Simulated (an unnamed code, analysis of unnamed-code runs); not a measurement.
# Capture and optical transitions at V_O (site 1) in TaAlO4 (C2/m) (+1/0), part 3 of 3

Aim: the energy curves of two charge states of V_O (site 1) in TaAlO4 (C2/m) along the line between their structures, and what follows for transitions and capture. Model: a cell of 144 host atoms with 1 O taken out, both states relaxed beforehand.

unnamed code; plane-wave PAW DFT, LDA; two charge states of a defect supercell on the line between their minima, with what follows for optical transitions and capture.

So far. Step 7 (The coupling): The largest couplings of the defect level to single states of the window: c7 (+2.05 eV) 0.020, v5 (-2.65 eV) 0.015, v3 (-2.56 eV) 0.012, v7 (-2.67 eV) 0.0078, c8 (+2.06 eV) 0.0073. Step 8 (Masses of the carriers): Second differences of the edge levels at 0.03 Å⁻¹, averaged as inverse masses over directions and degenerate bands, give 1.16 mₑ for electrons and 2.57 mₑ for holes (no spin–orbit coupling). They enter the Sommerfeld factor and the thermal velocity alone.

## (9) Capture of an electron, charge +1 to 0 (continued)

Level of this step: capture-carriers on LDA curves and coupling: multiphonon capture in one effective mode (unnamed code).

With curves fitted to degree 4 the command refused:

```text
Error: invalid value for `curves`: the final curve: the fitted polynomial of degree 4 falls without bound. Take an even degree from 2, another one if this is even, or add points further out
```

The fitted parabolas miss points or take in starred ones, and a rate that needs many phonons depends steeply on them.

## (10) Capture of a hole, charge 0 to +1

The curves, the energy released (the level) and the coupling give the rate of capture by emission of many phonons. The lines are broadened by 0.8 of the final state's quantum from a parabola through all points (the command fits its own curves, starred points included); the degeneracy counts equivalent final structures from the two point groups.

cc1.hole.yaml reads:

```yaml
curves:
  runs:
    initial: [cc1.q0.lm0.5.run, cc1.q0.lm0.25.run, cc1.q0.l0.run, cc1.q0.l0.25.run, cc1.q0.l0.5.run, cc1.q0.l0.75.run, cc1.q0.l1.run, cc1.q0.l1.25.run, cc1.q0.l1.5.run]
    final: [cc1.qp1_M1.lm0.5.run, cc1.qp1_M1.lm0.25.run, cc1.qp1_M1.l0.run, cc1.qp1_M1.l0.25.run, cc1.qp1_M1.l0.5.run, cc1.qp1_M1.l0.75.run, cc1.qp1_M1.l1.run, cc1.qp1_M1.l1.25.run, cc1.qp1_M1.l1.5.run]
energy_released: "2.588 eV"
coupling: 0.00844
coupling_at: initial
degeneracy: 1
carrier:
  effective_mass: 2.572
  charge_ratio: 0
  epsilon: 10.87
temperatures: [150, 200, 300, 400, 600, 700]
broadening: "20.9 meV"
```

Command:

```console
$ dft capture-carriers cc1.hole.yaml
```

The program printed:

```text
initial          Q = 3.1617 u^1/2 Å, phonon energy 0.02362 eV, fitted to 0.01957 eV r.m.s.
final            Q = 0.0128 u^1/2 Å, phonon energy 0.02612 eV, fitted to 0.00373 eV r.m.s.
[...]
off the line     0.0000 u^1/2 Å at the most
volume           1653.77 Å^3
   T (K)   rate (1/s)   Sommerfeld   C (cm^3/s)     σ (cm^2)
   150.0    5.1995e-2     1.0000e0   8.5988e-23   1.6698e-29
   200.0     3.6051e0     1.0000e0   5.9620e-21   1.0027e-27
   300.0     2.4021e3     1.0000e0   3.9724e-18   5.4547e-25
   400.0     1.8240e5     1.0000e0   3.0164e-16   3.5871e-23
   600.0     2.9323e7     1.0000e0   4.8493e-14   4.7085e-21
   700.0     1.4116e8     1.0000e0   2.3345e-13   2.0986e-20
note: cc1.qp1_M1.lm0.5.run: stability_check_not_made
note: cc1.qp1_M1.lm0.25.run: stability_check_not_made
note: cc1.qp1_M1.l0.run: stability_check_not_made
note: cc1.qp1_M1.l0.25.run: stability_check_not_made
note: cc1.qp1_M1.l0.5.run: stability_check_not_made
note: cc1.qp1_M1.l0.75.run: stability_check_not_made
note: cc1.qp1_M1.l1.run: stability_check_not_made
note: cc1.qp1_M1.l1.25.run: stability_check_not_made
note: cc1.qp1_M1.l1.5.run: stability_check_not_made
note: cc1.qp1_M1.l1.run: the other state has another charge; in a polar crystal, type polar_host for the relaxation beyond the cell
```

Run time: 0.54 s. Hardware: 4 threads of Arm Neoverse V1, shared host.

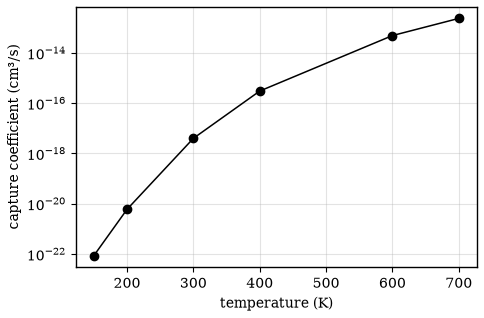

Capture coefficient of the hole against temperature.

The same call with one choice changed, at 300 K:

| change | C (cm³/s) | ratio to the first |
| --- | --- | --- |
| none | 3.97e-18 | 1 |
| a broadening of 0.1 phonon quanta (wrong on purpose) | 3.43e-18 | 0.86 |
| the coupling taken at the final minimum (wrong on purpose) | 1.59e-17 | 4.0 |
| 2.788 eV released, off the level's value on purpose (wrong on purpose) | 5.06e-20 | 0.013 |

With curves fitted to degree 4 the command refused:

```text
Error: invalid value for `curves`: the initial curve: the fitted polynomial of degree 4 falls without bound. Take an even degree from 2, another one if this is even, or add points further out
```

The fitted parabolas miss points or take in starred ones, and a rate that needs many phonons depends steeply on them.

## (11) Summary of results

```yaml
level_plus_1_over_0_above_the_valence_top: 2.59 eV
delta_q: 3.15 amu½ Å
relaxation_energy_of_charge_plus_1: 0.81 eV
relaxation_energy_of_charge_0: 0.71 eV
effective_phonon_of_charge_0: 25 meV
huang_rhys_factor_of_charge_0: 28.9
vertical_level_plus_1_to_0: 3.57 eV above the valence top
vertical_level_0_to_plus_1: 1.51 eV above the valence top
coupling_to_the_filled_band_states_v2_v3: 0.0084 eV amu⁻½ Å⁻¹
coupling_to_the_empty_band_states_c2: 4.6e-5 eV amu⁻½ Å⁻¹
```

What this shows: A change of charge +1/0 moves the atoms by ΔQ = 3.15 amu½ Å and the cell's lattice takes up 0.81 eV (charge +1) and 0.71 eV (charge 0). From the lower to the upper state's minimum the largest moves are about 0.26 Å, by Al15, 1.7 Å from the defect's centre. From the cell's curves alone, an electron falling from the conduction bottom emits at 0.81 eV, and lifting it back takes 2.33 eV. For 0 to +1, the corrected one-particle levels (2.48 and 0.61 eV) miss the vertical level from total energies (1.51 eV) by up to 0.97 eV; LDA's curvature in the occupation and the error of the finite-size corrections both go into that miss. With the corrections the emission is 0.53 eV, not 0.81: the difference comes from what the ions beyond the cell would take up later and the corrections and alignments at the two structures. Along this line the defect level barely couples to the empty band states taken, so the printed electron coefficient (2.0e-16 cm³/s at 300 K) isn't taken as a result: other states of the band, or modes off this line, can couple more. The command's parabolas miss the computed points by half a phonon quantum or more, or take in starred points, so crossing and rate of the hole are rough. Capture of a hole releases 2.59 eV, and the run prints C = 4.0e-18 cm³/s at 300 K. It leaves out the ions beyond the cell, which in this polar host take up energy too and can raise a small rate by many orders of magnitude, so no verdict rests on it. One coordinate stands for all modes. Where the curves cross high up or not at all, a rate falls steeply with the energy released, so the functional's gap error can move it by orders of magnitude. Ions beyond the cell can't answer the change of charge, so relaxation energies and S on the line, which come from uncorrected cell energies, are too small in ionic hosts, in small cells by a factor that can pass two. The runs told in this session's steps took 36 min of wall time together, on 4 threads. Limits: sampling at the zone centre alone can move energies of charged and open-shell states by tenths of an eV or more in cells of this size; LDA makes the gap too small and tends to spread out bound carriers; spin–orbit coupling, which can matter with heavy atoms, is left out.

[Logs are printed without paths, hosts, clocks, repeated set-up lines and the standing remarks that a program may print on its own settings, such as how far it seeks lower states.]

[Hosts, paths, dates, database ids (printed as entryN), source tags and the programs' standing remarks are cut or masked in the printed files.]

[For some hosts the program warned that the k-mesh of the response run may be too coarse for force constants and the static dielectric constant; such warnings are not shown here.]
